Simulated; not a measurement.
System: Te₂Au, space group P-3m1 (No. 164).

Starting cell:
```xyz
6
Lattice="7.1950 0.0000 0.0000 0.0000 4.1565 0.0000 -0.0011 0.0000 5.0835" Properties=species:S:1:pos:R:3 pbc="T T T"
Te    4.7939    0.0000    1.4696
Te    2.4001    0.0000    3.6139
Te    1.1964    2.0782    1.4696
Te    5.9976    2.0782    3.6139
Au    0.0000    0.0000    0.0000
Au    3.5975    2.0782    0.0000
```

Computed with an electronic-structure code: energy, stress and cell of a relaxed crystal along a series of strains, atoms and what the cell freedom names relaxed within the symmetry; stress is positive in compression; plane waves with PAW datasets, Γ-centred k mesh; energies extrapolated to zero smearing. Level: PBEsol, no spin polarisation.

- wave cutoff: 420 eV
- k mesh: 6×8×8
- occupations: Gaussian
- smearing width: 0.1 eV
- strain kind: stretch along c with a and b held
- cell freedom: cell held, only c stretched

What does the calculation give for the energy change, stress zz, c/a and stress xx against strain? The strain takes the values −4, −2, 0, 2 %.

The energy rises on both sides of the starting structure, which is therefore a minimum along this path. The energy change is 13.10 meV/atom at strain −4 % and 2.70 meV/atom at 2 %; the lowest computed point is at strain 0 % (0.00 meV/atom), and no other minimum shows among the points. The stress zz falls from 4.28 GPa at strain −4 % to −1.77 GPa at 2 %, and changes sign near 0 %. The c/a rises from 0.6783 at strain −4 % to 0.7207 at 2 %. The stress xx falls from 3.01 GPa at strain −4 % to −1.11 GPa at 2 %, and changes sign near 0 %.

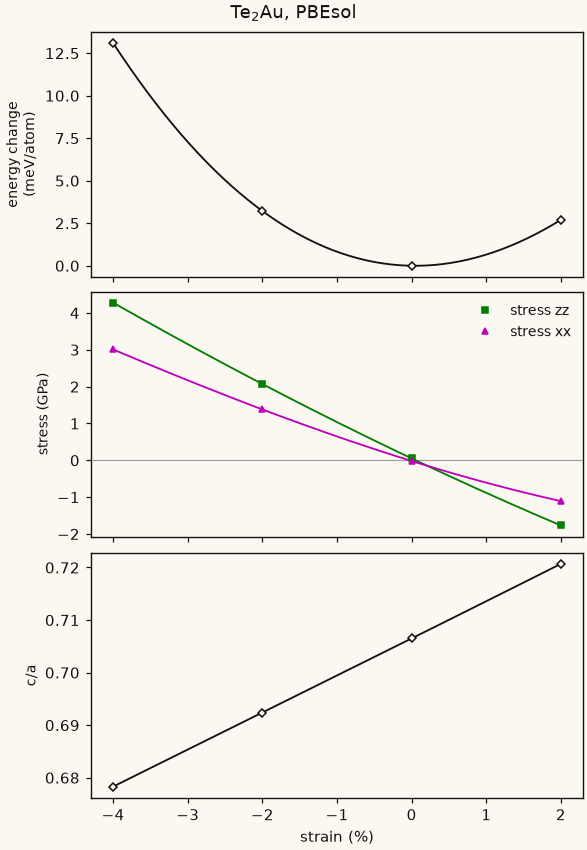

Note: given cell holds a small stress on this mesh.

Wall times with 6 atoms in the input: PBEsol single point, 2 min; PBEsol relaxation (3 runs), 5.8 to 13 min each. They ran on one thread of Arm Neoverse N1. Launch command: `dft run input.yaml --threads 1 --pin off --max-ram 2560MiB --backend cpu --events-out ev --progress --plain --runs-dir out`. Each time covers all that its run computed. The hosts were shared with other jobs. The program was a development build.
